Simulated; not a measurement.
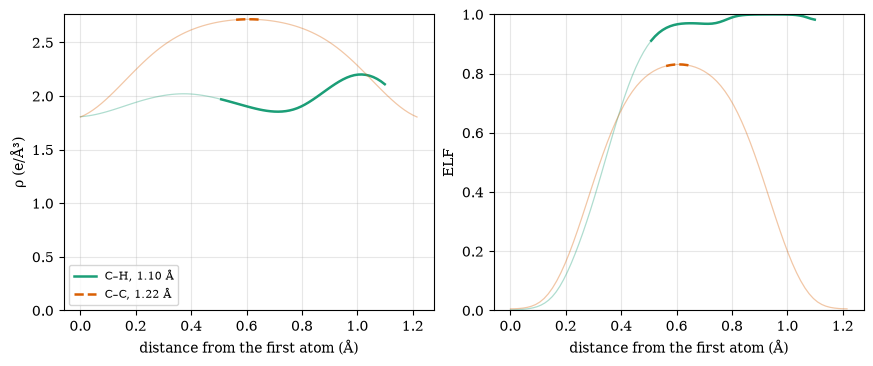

The picture shows: H$_{3}$C$_{2}$. Valence pseudo-density and ELF along straight lines between neighbouring atoms. Thin, pale parts lie inside the atomic spheres.

Space group C2/m.

Theory: DFT PBE+D3(BJ), scalar-relativistic, plane waves, PAW.

Core electrons are frozen (PAW), and the valence fields are smoothed inside the atomic spheres.

### What kind of bonding do the profiles show?

C–H (1.10 Å): ρ is about 1.9 e/Å³ halfway; the ELF climbs to about 1 towards the hydrogen, as it does in any bond to H; a covalent bond by its length.
C–C (1.22 Å): the density is about 2.7 e/Å³ at the midpoint; the ELF peaks at about 0.85 between the atoms (inside overlapping PAW spheres, so only a guide): a multiple bond.

Time and hardware: the PBE+D3(BJ) single point behind this (10 atoms in its input) took 50 s on 4 threads of Arm Neoverse V1. The host was shared with other jobs. The program was a development build.
